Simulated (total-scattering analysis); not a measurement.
# Which pairs make the peaks of G(r)? The case of liquid Rb₀.₃₈I₀.₃₂Br₀.₁₈K₀.₁₂

The sample is liquid Rb₀.₃₈I₀.₃₂Br₀.₁₈K₀.₁₂ at 1200 K, 600 atoms in a periodic box. The method: classical molecular dynamics, Lennard-Jones and Coulomb ion parameters for SPC/E (Joung and Cheatham, J. Phys. Chem. B 112, 9020 (2008)), full charges. The density is 2.27 g/cm³. All curves are averages over 8.4 ps. How it was made: 600 atoms placed at random at 2.91 g/cm³, melted at 1800 K for 8 ps, cooled at 100 K/ps. Whether it lies above its melting point isn't tested.

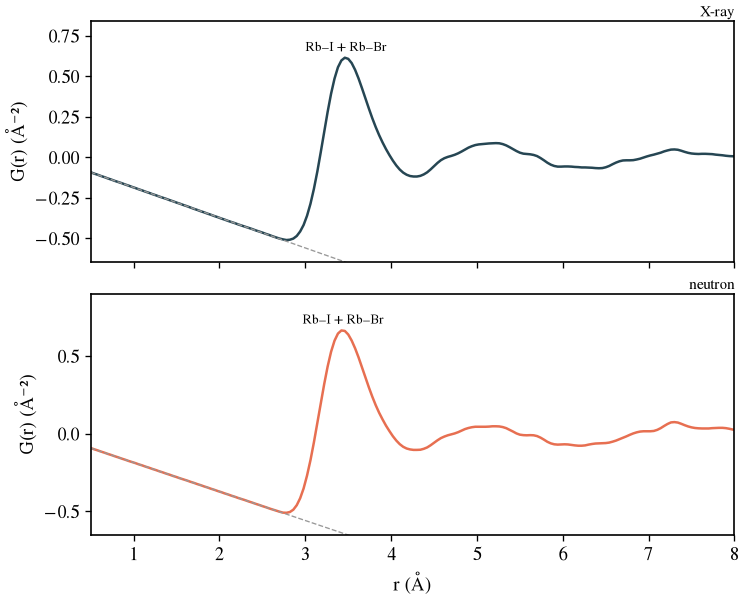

In the X-ray curve the peak at 3.47 Å comes mainly from Rb–I and Rb–Br pairs together. In the neutron curve the peak at 3.43 Å comes mainly from Rb–I and Rb–Br pairs together. X-rays bring out I–I (18 % of their weight at Q = 0, 8 % for neutrons), neutrons Rb–Rb (19 % against 12 %). At small r no two atoms meet, and G(r) follows −4πρ₀r (dashed) with ρ₀ = 0.0149 atoms per Å³. Measured curves are checked by that slope. The curves include the broadening of a measurement up to Q = 25 Å⁻¹ with a Lorch window.

Values given without a source come from calculations.

Cost of the run (LAMMPS, dynamics of 15142 steps in all, K25Rb75I64Br36, 600 atoms): 21 s of wall time on 1 thread of Arm Neoverse V2, shared host.
